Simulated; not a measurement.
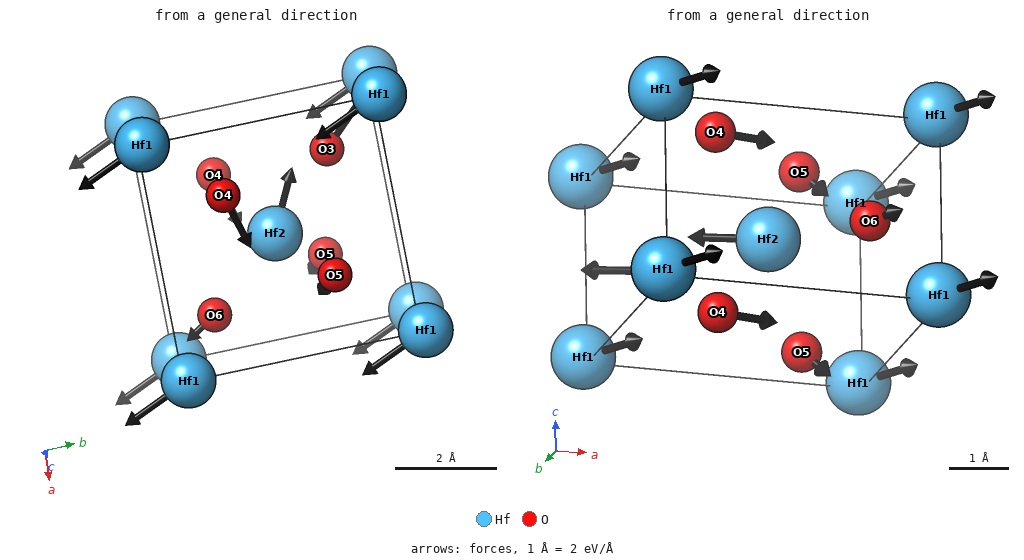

A spheres-only rendering, viewed from two general directions. The wireframe shows the simulation cell. The arrows are the computed forces on the atoms.

System: HfO₂. Computed with DFT PBE, scalar-relativistic, plane waves, PAW. Settings: a cutoff energy of 420 eV, k-point mesh 6×6×8, Gaussian smearing of 0.05 eV, no spin polarisation.

Has this structure been optimised to equilibrium?

Answer. No. The atoms still feel forces of up to about 2.7 eV/Å, far above a usual threshold of 0.01 to 0.03 eV/Å.

Where is the maximum force, and how large is it?

Answer. O3, about 2.7 eV/Å.

Origin of the cell: a structure listed in the Materials Project. The cell was then strained or its atoms displaced on purpose. It went into a calculation with the program.

Run time: the PBE single point behind this (6 atoms in its input) needed 52 s of wall time on one thread of Arm Neoverse V1, with a peak memory of 0.58 GiB. The host was shared with other jobs. The program was a development build.
